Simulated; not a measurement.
# FGaH4N2: single points with varied inputs

How do the results and run time of FGaH4N2 respond when the settings are drawn wide?

Method: the settings change from run to run; program: unnamed code, Gaussian basis.

**1. The geometry**

An earlier PBE0-D4 in a triple-zeta def2 set relaxation fixed the geometry.

8 atoms, charge 0, spin multiplicity 1.

Atoms are counted from 1 here; the program's logs count them from 0.

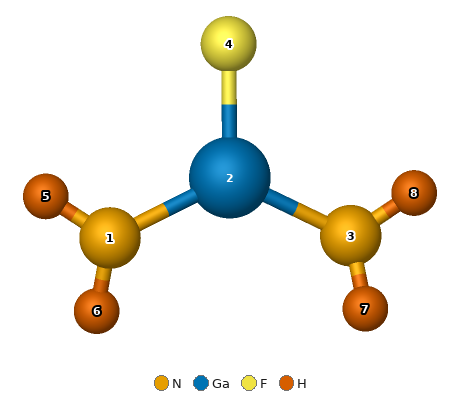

The structure; nitrogen amber, gallium blue, fluorine yellow, hydrogen orange; atoms are numbered from 1 in the order of the file.

Coordinates:

```
N    -0.5948    1.5080   -0.3526
Ga   -0.2080   -0.2560   -0.3300
N     0.8738   -1.1647    0.7952
F    -0.9918   -1.2207   -1.5735
H    -1.3811    1.8312   -0.8915
H    -0.4294    2.0949    0.4473
H     1.5657   -0.6965    1.3552
H     1.1658   -2.0962    0.5499
```

**2. PBE0/def2-TZVP**

This run has atoms shaken by 0.08 Å, density fitting with cc-pVTZ-jkfit.

in.yaml reads:

```yaml
crystal:
  periodic: [false, false, false]
  atoms:
    - {symbol: N, position_ang: [-0.708548, 1.506761, -0.384609]}
    - {symbol: Ga, position_ang: [-0.166026, -0.310475, -0.292510]}
    - {symbol: N, position_ang: [0.812936, -0.923150, 0.673634]}
    - {symbol: F, position_ang: [-1.072137, -1.303776, -1.552039]}
    - {symbol: H, position_ang: [-1.495108, 1.868244, -0.777048]}
    - {symbol: H, position_ang: [-0.360745, 1.892495, 0.460404]}
    - {symbol: H, position_ang: [1.516606, -0.667551, 1.314942]}
    - {symbol: H, position_ang: [1.168470, -2.052626, 0.470220]}
basis:
  gaussian: {orbitals: def2-TZVP, fitting: {mean_field: cc-pVTZ-jkfit}}
hamiltonian: {xc: {name: PBE0}}
```

Command:

```sh
> dft run in.yaml --threads 4 --pin off --events-out ev --progress --plain --max-ram 10444MiB
```

The log of the run:

```text
Functional definition: PBE0
  name "PBE0"
  cite "Adamo & Barone, J. Chem. Phys. 110, 6158 (1999) doi:10.1063/1.478522"
  cite "Perdew, Burke & Ernzerhof, Phys. Rev. Lett. 77, 3865 (1996) doi:10.1103/PhysRevLett.77.3865"
  parent pbe
  parameter a = 0.25
  parameter kappa = 0.804
  parameter beta = 0.06672455060314922
  exchange = (1 - a)*pbe_x(kappa = kappa, mu = beta*pi^2/3) + a*exact_x
  correlation = pbe_c(beta = beta)
564 factors; integrals over basis functions are off by at most 8.4e-1 eV
mean field evaluation 1: about -58113.7102 eV, gradient 9.6e1 eV
mean field evaluation 2: about -58092.1086 eV, gradient 1.4e2 eV
mean field evaluation 4: about -58129.0848 eV, gradient 8.9e0 eV
mean field evaluation 8: about -58129.2201 eV, gradient 1.1e-1 eV
mean field -58129.22015356 eV, -2136.2094392428 hartree, gradient 7.9e-5 eV, S^2 0.000000; 0 other end points of the search recorded, 0 dependent functions left out
reference -58129.22018158 eV, -2136.2094402723 hartree; 29, 29 occupied and 136, 136 virtual orbitals, 564 factors
Total energy: -58129.22018158 eV, -2136.2094402723 hartree
```

Wall time 1.3 s (4 threads of Intel Xeon Platinum 8259CL at 2.50GHz, shared host); peak memory 0.25 GiB.

**3. rPW86-PBE/pcseg-2**

Options: D3(BJ) with three-body dispersion.

in.yaml reads:

```yaml
crystal:
  periodic: [false, false, false]
  atoms:
    - {symbol: N, position_ang: [-0.594832, 1.508049, -0.352591]}
    - {symbol: Ga, position_ang: [-0.208031, -0.256031, -0.330003]}
    - {symbol: N, position_ang: [0.873766, -1.164740, 0.795207]}
    - {symbol: F, position_ang: [-0.991846, -1.220700, -1.573480]}
    - {symbol: H, position_ang: [-1.381060, 1.831186, -0.891545]}
    - {symbol: H, position_ang: [-0.429431, 2.094933, 0.447326]}
    - {symbol: H, position_ang: [1.565700, -0.696487, 1.355218]}
    - {symbol: H, position_ang: [1.165755, -2.096199, 0.549868]}
basis:
  gaussian: {orbitals: pcseg-2}
hamiltonian: {xc: {name: rPW86-PBE}, dispersion: d3bjatm}
output: {forces: true}
```

The command is unchanged.

The log of the run:

```text
Functional definition: rPW86-PBE
  name "rPW86-PBE"
  cite "Murray, Lee & Langreth, J. Chem. Theory Comput. 5, 2754 (2009) doi:10.1021/ct900365q"
  cite "Perdew, Burke & Ernzerhof, Phys. Rev. Lett. 77, 3865 (1996) doi:10.1103/PhysRevLett.77.3865"
  parent pbe
  exchange = rpw86_x
  correlation = pbe_c
1045 factors; their error is unknown
mean field evaluation 1: about -58152.6769 eV, gradient 1.2e2 eV
mean field evaluation 2: about -58059.7496 eV, gradient 2.1e2 eV
mean field evaluation 4: about -58177.9077 eV, gradient 2.2e1 eV
mean field evaluation 8: about -58178.7198 eV, gradient 8.6e-2 eV
mean field evaluation 16: about -58178.6694 eV, gradient 8.2e-5 eV
mean field -58178.66939213 eV, -2138.0266652423 hartree, gradient 1.4e-5 eV, S^2 0.000000; 0 other end points of the search recorded, 0 dependent functions left out
the calculation of the forces begins
reference -58178.66951356 eV, -2138.0266697049 hartree; 29, 29 occupied and 160, 160 virtual orbitals, 1045 factors
Total energy: -58178.78266440 eV, -2138.0308279213 hartree
Atom 0 at    -0.594832     1.508049    -0.352591 Å, force     0.022579     0.348619    -0.081718 eV/Å
Atom 1 at    -0.208031    -0.256031    -0.330003 Å, force     0.139593     0.171796     0.221438 eV/Å
Atom 2 at     0.873766    -1.164740     0.795207 Å, force     0.105185    -0.191553     0.284449 eV/Å
Atom 3 at    -0.991846    -1.220700    -1.573480 Å, force    -0.362729    -0.446412    -0.575439 eV/Å
Atom 4 at    -1.381060     1.831186    -0.891545 Å, force    -0.189911     0.086004    -0.124045 eV/Å
Atom 5 at    -0.429431     2.094933     0.447326 Å, force     0.037327     0.142982     0.193448 eV/Å
Atom 6 at     1.565700    -0.696487     1.355218 Å, force     0.169738     0.111586     0.134782 eV/Å
Atom 7 at     1.165755    -2.096199     0.549868 Å, force     0.078218    -0.223021    -0.052916 eV/Å
Dipole moment:     0.259715     0.319631     0.411921 e Å
```

Run time: 5.5 s. Hardware: 4 threads of Intel Xeon Platinum 8259CL at 2.50GHz, shared host; peak memory 0.27 GiB.

Largest force 0.814 eV/Å, dipole 2.80 D.

**4. B3LYP5/cc-pVTZ**

Set apart from the defaults: charge +1, multiplicity 2, density fitting with cc-pVTZ-jkfit, the search for lower states set to full.

in.yaml: that of step 3 with these lines changed.

```diff
@@ -12,4 +12,7 @@
 basis:
-  gaussian: {orbitals: pcseg-2}
-hamiltonian: {xc: {name: rPW86-PBE}, dispersion: d3bjatm}
+  gaussian: {orbitals: cc-pVTZ, fitting: {mean_field: cc-pVTZ-jkfit}}
+total_charge: 1
+magnetization: {spin_polarized: true, initial_magnetization: 1}
+hamiltonian: {xc: {name: B3LYP5}}
+scf: {lower_state_search: full}
 output: {forces: true}
```

Same command.

The log of the run:

```text
Functional definition: B3LYP5
  name "B3LYP5"
  cite "Stephens, Devlin, Chabalowski & Frisch, J. Phys. Chem. 98, 11623 (1994) doi:10.1021/j100096a001"
  cite "Becke, Phys. Rev. A 38, 3098 (1988) doi:10.1103/PhysRevA.38.3098"
  cite "Lee, Yang & Parr, Phys. Rev. B 37, 785 (1988) doi:10.1103/PhysRevB.37.785"
  cite "Vosko, Wilk & Nusair, Can. J. Phys. 58, 1200 (1980) doi:10.1139/p80-159"
  parameter a0 = 0.2
  parameter ax = 0.72
  parameter ac = 0.81
  exchange = (1 - a0 - ax)*slater_x + ax*b88_x + a0*exact_x
  correlation = (1 - ac)*vwn5_c + ac*lyp_c
564 factors; integrals over basis functions are off by at most 8.4e-1 eV
mean field evaluation 1: about -58111.0202 eV, gradient 8.1e1 eV
mean field evaluation 2: about -58111.0209 eV, gradient 8.1e1 eV
mean field evaluation 4: about -58129.0875 eV, gradient 2.9e1 eV
mean field evaluation 8: about -58131.7783 eV, gradient 5.1e-1 eV
mean field evaluation 16: about -58131.7777 eV, gradient 1.1e-3 eV
mean field evaluation 32: about -58106.0407 eV, gradient 7.0e1 eV
mean field evaluation 64: about -58099.8535 eV, gradient 1.0e2 eV
mean field evaluation 96: about -58131.7777 eV, gradient 9.9e-3 eV
mean field evaluation 128: about -58121.3919 eV, gradient 4.3e1 eV
mean field -58131.77772442 eV, -2136.3034282384 hartree, gradient 3.4e-5 eV, S^2 0.769943; 5 other end points of the search recorded, 0 dependent functions left out
the calculation of the forces begins
reference -58131.77795286 eV, -2136.3034366333 hartree; 29, 28 occupied and 160, 161 virtual orbitals, 564 factors
Total energy: -58131.77795286 eV, -2136.3034366333 hartree
Atom 0 at    -0.594832     1.508049    -0.352591 Å, force    -0.365732     0.153110     0.664679 eV/Å
Atom 1 at    -0.208031    -0.256031    -0.330003 Å, force    -0.904041    -1.112855    -1.434118 eV/Å
Atom 2 at     0.873766    -1.164740     0.795207 Å, force     0.714185     0.275741    -0.112159 eV/Å
Atom 3 at    -0.991846    -1.220700    -1.573480 Å, force     0.335612     0.413077     0.532439 eV/Å
Atom 4 at    -1.381060     1.831186    -0.891545 Å, force    -0.153067     0.319462    -0.520149 eV/Å
Atom 5 at    -0.429431     2.094933     0.447326 Å, force     0.239454     0.510492     0.170378 eV/Å
Atom 6 at     1.565700    -0.696487     1.355218 Å, force     0.213148     0.046286     0.547547 eV/Å
Atom 7 at     1.165755    -2.096199     0.549868 Å, force    -0.079560    -0.605313     0.151383 eV/Å
Dipole moment:     0.534087     0.657364     0.847223 e Å
```

It took 23 s on 4 threads of Intel Xeon Platinum 8259CL at 2.50GHz, shared host; peak memory 0.76 GiB.

Largest force 2.028 eV/Å, ⟨S²⟩ 0.770.

**5. B3LYP/6-31G***

Options: D3(BJ) dispersion.

in.yaml: that of step 4 with these lines changed.

```diff
@@ -12,7 +12,4 @@
 basis:
-  gaussian: {orbitals: cc-pVTZ, fitting: {mean_field: cc-pVTZ-jkfit}}
-total_charge: 1
-magnetization: {spin_polarized: true, initial_magnetization: 1}
-hamiltonian: {xc: {name: B3LYP5}}
-scf: {lower_state_search: full}
+  gaussian: {orbitals: "6-31G*"}
+hamiltonian: {xc: {name: B3LYP}, dispersion: d3bj}
 output: {forces: true}
```

Launched as before.

The log of the run:

```text
Functional definition: B3LYP
  name "B3LYP"
  cite "Stephens, Devlin, Chabalowski & Frisch, J. Phys. Chem. 98, 11623 (1994) doi:10.1021/j100096a001"
  cite "Becke, Phys. Rev. A 38, 3098 (1988) doi:10.1103/PhysRevA.38.3098"
  cite "Lee, Yang & Parr, Phys. Rev. B 37, 785 (1988) doi:10.1103/PhysRevB.37.785"
  cite "Vosko, Wilk & Nusair, Can. J. Phys. 58, 1200 (1980) doi:10.1139/p80-159"
  parameter a0 = 0.2
  parameter ax = 0.72
  parameter ac = 0.81
  exchange = (1 - a0 - ax)*slater_x + ax*b88_x + a0*exact_x
  correlation = (1 - ac)*vwn_rpa_c + ac*lyp_c
837 factors; integrals over basis functions are off by at most 7.6e-4 eV
mean field evaluation 1: about -58121.6871 eV, gradient 8.8e1 eV
mean field evaluation 2: about -58099.4670 eV, gradient 1.3e2 eV
mean field evaluation 4: about -58135.5889 eV, gradient 5.8e0 eV
mean field evaluation 8: about -58135.7144 eV, gradient 3.5e-1 eV
mean field evaluation 16: about -58135.7146 eV, gradient 3.7e-5 eV
mean field -58135.71456460 eV, -2136.4481044465 hartree, gradient 3.7e-5 eV, S^2 0.000000; 0 other end points of the search recorded, 0 dependent functions left out
the calculation of the forces begins
reference -58135.71482919 eV, -2136.4481141699 hartree; 29, 29 occupied and 59, 59 virtual orbitals, 837 factors
Total energy: -58135.91883289 eV, -2136.4556111674 hartree
Atom 0 at    -0.594832     1.508049    -0.352591 Å, force     0.145823     0.153001    -0.085988 eV/Å
Atom 1 at    -0.208031    -0.256031    -0.330003 Å, force    -0.123704    -0.152245    -0.196249 eV/Å
Atom 2 at     0.873766    -1.164740     0.795207 Å, force    -0.067471    -0.056764     0.210340 eV/Å
Atom 3 at    -0.991846    -1.220700    -1.573480 Å, force    -0.041304    -0.050824    -0.065523 eV/Å
Atom 4 at    -1.381060     1.831186    -0.891545 Å, force    -0.210278     0.059194    -0.124910 eV/Å
Atom 5 at    -0.429431     2.094933     0.447326 Å, force     0.031675     0.127255     0.229868 eV/Å
Atom 6 at     1.565700    -0.696487     1.355218 Å, force     0.188425     0.143341     0.119023 eV/Å
Atom 7 at     1.165755    -2.096199     0.549868 Å, force     0.076833    -0.222958    -0.086560 eV/Å
Dipole moment:     0.255576     0.314536     0.405336 e Å
```

Wall time 1.5 s (4 threads of Intel Xeon Platinum 8259CL at 2.50GHz, shared host).

Largest force 0.277 eV/Å, dipole 2.75 D.

**6. B97M-V/6-31G**

Options: charge +1, multiplicity 2.

in.yaml: that of step 5 with these lines changed.

```diff
@@ -12,4 +12,5 @@
 basis:
-  gaussian: {orbitals: "6-31G*"}
-hamiltonian: {xc: {name: B3LYP}, dispersion: d3bj}
-output: {forces: true}
+  gaussian: {orbitals: 6-31G}
+total_charge: 1
+magnetization: {spin_polarized: true, initial_magnetization: 1}
+hamiltonian: {xc: {name: B97M-V}}
```

Launched as before.

The log of the run:

```text
Functional definition: B97M-V
  name "B97M-V"
  cite "Mardirossian & Head-Gordon, J. Chem. Phys. 142, 074111 (2015) doi:10.1063/1.4907719"
  cite "Becke, J. Chem. Phys. 107, 8554 (1997) doi:10.1063/1.475007"
  cite "Vydrov & Van Voorhis, J. Chem. Phys. 133, 244103 (2010) doi:10.1063/1.3521275"
  # Of w^i u^j: cxij and so on, Table III.
  parameter cx00 = 1.000
  parameter cx01 = 1.308
  parameter cx02 = 1.901
  parameter cx10 = 0.416
  parameter cx11 = 3.070
  parameter css00 = 1.000
  parameter css02 = -1.855
  parameter css10 = -5.668
  parameter css32 = -20.497
  parameter css42 = -20.364
  parameter cos00 = 1.000
  parameter cos01 = 1.573
  parameter cos03 = -6.298
  parameter cos10 = 2.535
  parameter cos32 = -6.427
  parameter b = 6.0
  parameter c = 0.01
  gx(w, u) = cx00 + cx01*u + cx02*u^2 + (cx10 + cx11*u)*w
  gss(w, u) = css00 + css02*u^2 + css10*w + (css32*w^3 + css42*w^4)*u^2
  gos(w, u) = cos00 + cos01*u + cos03*u^3 + cos10*w + cos32*w^3*u^2
  exchange = spin_sum(e_x_unif_s*gx(b97_w, b97_u_x))
  correlation = spin_sum(e_c_pw_mod_same_spin*gss(b97_w, b97_u_same))
      + integral(e_c_pw_mod_opposite_spin*gos(b97_w_opposite, b97_u_opposite)) + vv10(b, c)
728 factors; integrals over basis functions are off by at most 2.8e-4 eV
mean field evaluation 1: about -58092.2755 eV, gradient 7.1e1 eV
mean field evaluation 2: about -58012.5542 eV, gradient 1.5e2 eV
mean field evaluation 4: about -58110.9668 eV, gradient 7.6e0 eV
mean field evaluation 8: about -58111.2251 eV, gradient 4.9e-1 eV
mean field evaluation 16: about -58111.2092 eV, gradient 1.4e-4 eV
mean field evaluation 32: about -58110.6783 eV, gradient 2.9e-4 eV
mean field -58111.20918410 eV, -2135.5475483233 hartree, gradient 1.5e-5 eV, S^2 0.763266; 3 other end points of the search recorded, 0 dependent functions left out
reference -58111.20926511 eV, -2135.5475513003 hartree; 29, 28 occupied and 35, 36 virtual orbitals, 728 factors
Total energy: -58111.20926511 eV, -2135.5475513003 hartree
```

It took 7 s on 4 threads of Intel Xeon Platinum 8259CL at 2.50GHz, shared host; peak memory 0.31 GiB.

⟨S²⟩ 0.763.

**7. r2SCAN0/cc-pVTZ**

This run has atoms shaken by 0.03 Å, density fitting with cc-pVTZ-jkfit, high accuracy, the search for lower states set to off.

in.yaml reads:

```yaml
crystal:
  periodic: [false, false, false]
  atoms:
    - {symbol: N, position_ang: [-0.590802, 1.507033, -0.330625]}
    - {symbol: Ga, position_ang: [-0.207902, -0.235735, -0.297392]}
    - {symbol: N, position_ang: [0.879728, -1.152268, 0.776744]}
    - {symbol: F, position_ang: [-1.055716, -1.201311, -1.564036]}
    - {symbol: H, position_ang: [-1.432623, 1.771676, -0.875170]}
    - {symbol: H, position_ang: [-0.374844, 2.088791, 0.455783]}
    - {symbol: H, position_ang: [1.599514, -0.701525, 1.349788]}
    - {symbol: H, position_ang: [1.157504, -2.071146, 0.495991]}
basis:
  gaussian: {orbitals: cc-pVTZ, fitting: {mean_field: cc-pVTZ-jkfit}}
hamiltonian: {xc: {name: r2SCAN0}}
accuracy: high
scf: {lower_state_search: off}
output: {forces: true}
```

The command is unchanged.

The log of the run:

```text
Functional definition: r2SCAN0
  name "r2SCAN0"
  cite "Bursch, Neugebauer, Ehlert & Grimme, J. Chem. Phys. 156, 134105 (2022) doi:10.1063/5.0086040"
  cite "Furness, Kaplan, Ning, Perdew & Sun, J. Phys. Chem. Lett. 11, 8208 (2020) doi:10.1021/acs.jpclett.0c02405"
  cite "Furness, Kaplan, Ning, Perdew & Sun, J. Phys. Chem. Lett. 11, 9248 (2020) doi:10.1021/acs.jpclett.0c03077"
  parent r2scan
  parameter a = 0.25
  parameter k0 = 0.174
  parameter k1 = 0.065
  parameter a1 = 4.9479
  exchange = (1 - a)*r2scan_x(k0 = k0, k1 = k1, a1 = a1) + a*exact_x
  correlation = r2scan_c
these checks for a lower state are left out or cut short: stability, starts, cluster_reference, orbital_swaps, neighbouring_geometries, increment
564 factors; integrals over basis functions are off by at most 8.4e-1 eV
mean field evaluation 1: about -58128.7458 eV, gradient 8.5e1 eV
mean field evaluation 2: about -58116.7979 eV, gradient 1.1e2 eV
mean field evaluation 4: about -58141.1878 eV, gradient 3.0e0 eV
mean field evaluation 8: about -58141.2003 eV, gradient 9.0e-2 eV
mean field evaluation 16: about -58141.2003 eV, gradient 1.3e-6 eV
mean field -58141.20031938 eV, -2136.6497022162 hartree, gradient 1.6e-8 eV, S^2 0.000000; 0 other end points of the search recorded, 0 dependent functions left out
the calculation of the forces begins
reference -58141.20032024 eV, -2136.6497022480 hartree; 29, 29 occupied and 160, 160 virtual orbitals, 564 factors
Total energy: -58141.20032024 eV, -2136.6497022480 hartree
Atom 0 at    -0.590802     1.507033    -0.330625 Å, force    -1.066230     0.220325    -0.864106 eV/Å
Atom 1 at    -0.207902    -0.235735    -0.297392 Å, force    -0.663529    -0.748235    -1.067130 eV/Å
Atom 2 at     0.879728    -1.152268     0.776744 Å, force     0.833236     0.292111     0.703040 eV/Å
Atom 3 at    -1.055716    -1.201311    -1.564036 Å, force     0.619605     0.670672     0.933348 eV/Å
Atom 4 at    -1.432623     1.771676    -0.875170 Å, force     1.228480    -0.046986     1.016220 eV/Å
Atom 5 at    -0.374844     2.088791     0.455783 Å, force    -0.310687     0.183077    -0.172743 eV/Å
Atom 6 at     1.599514    -0.701525     1.349788 Å, force    -0.728789    -0.475806    -0.606828 eV/Å
Atom 7 at     1.157504    -2.071146     0.495991 Å, force     0.087914    -0.095158     0.058199 eV/Å
Dipole moment:     0.307523     0.338731     0.460290 e Å
Checks for a lower state left out: stability, starts, cluster_reference, orbital_swaps, neighbouring_geometries, increment
```

It took 5.5 s on 4 threads of Intel Xeon Platinum 8259CL at 2.50GHz, shared host; peak memory 0.31 GiB.

Largest force 1.595 eV/Å, dipole 3.12 D.

**8. wB97/def2-TZVPD**

Set apart from the defaults: a point charge of 1.00 e beside it.

in.yaml reads:

```yaml
crystal:
  periodic: [false, false, false]
  atoms:
    - {symbol: N, position_ang: [-0.594832, 1.508049, -0.352591]}
    - {symbol: Ga, position_ang: [-0.208031, -0.256031, -0.330003]}
    - {symbol: N, position_ang: [0.873766, -1.164740, 0.795207]}
    - {symbol: F, position_ang: [-0.991846, -1.220700, -1.573480]}
    - {symbol: H, position_ang: [-1.381060, 1.831186, -0.891545]}
    - {symbol: H, position_ang: [-0.429431, 2.094933, 0.447326]}
    - {symbol: H, position_ang: [1.565700, -0.696487, 1.355218]}
    - {symbol: H, position_ang: [1.165755, -2.096199, 0.549868]}
basis:
  gaussian: {orbitals: def2-TZVPD, point_charges: [{charge: 1.00, position_ang: [4.952, 0.874, -0.637]}]}
hamiltonian: {xc: {name: wB97}}
```

The command is unchanged.

The log of the run:

```text
Functional definition: wB97
  name "wB97"
  cite "Chai & Head-Gordon, J. Chem. Phys. 128, 084106 (2008) doi:10.1063/1.2834918"
  cite "Becke, J. Chem. Phys. 107, 8554 (1997) doi:10.1063/1.475007"
  parameter omega = 0.4/bohr
  parameter cx1 = 1.13116
  parameter cx2 = -2.74915
  parameter cx3 = 12.0900
  parameter cx4 = -5.71642
  parameter css1 = -2.55352
  parameter css2 = 11.8926
  parameter css3 = -26.9452
  parameter css4 = 17.0927
  parameter cos1 = 3.99051
  parameter cos2 = -17.0066
  parameter cos3 = 1.07292
  parameter cos4 = 8.88211
  # The coefficients of nought are those of the uniform gas.
  exchange = spin_sum(e_x_unif_sr(omega)*poly(b97_u_x, 1, cx1, cx2, cx3, cx4)) + exact_x_lr(omega)
  correlation = spin_sum(e_c_pw_same_spin*poly(b97_u_same, 1, css1, css2, css3, css4))
      + integral(e_c_pw_opposite_spin*poly(b97_u_opposite, 1, cos1, cos2, cos3, cos4))
1135 factors; their error is unknown
478 factors; integrals over basis functions are off by at most 3.9e-5 eV
mean field evaluation 1: about -58139.1404 eV, gradient 7.5e1 eV
mean field evaluation 2: about -58138.9074 eV, gradient 8.1e1 eV
mean field evaluation 4: about -58148.3614 eV, gradient 2.4e0 eV
mean field evaluation 8: about -58148.3734 eV, gradient 2.8e-1 eV
mean field evaluation 16: about -58148.3438 eV, gradient 3.7e-4 eV
mean field -58148.34381203 eV, -2136.9122207289 hartree, gradient 3.4e-5 eV, S^2 0.000000; 0 other end points of the search recorded, 0 dependent functions left out
reference -58148.34379669 eV, -2136.9122201652 hartree; 29, 29 occupied and 175, 175 virtual orbitals, 1135 factors
Total energy: -58148.34379669 eV, -2136.9122201652 hartree
```

Wall time 5.5 s (4 threads of Intel Xeon Platinum 8259CL at 2.50GHz, shared host); peak memory 0.44 GiB.

(Continued in part 2 of 2.)
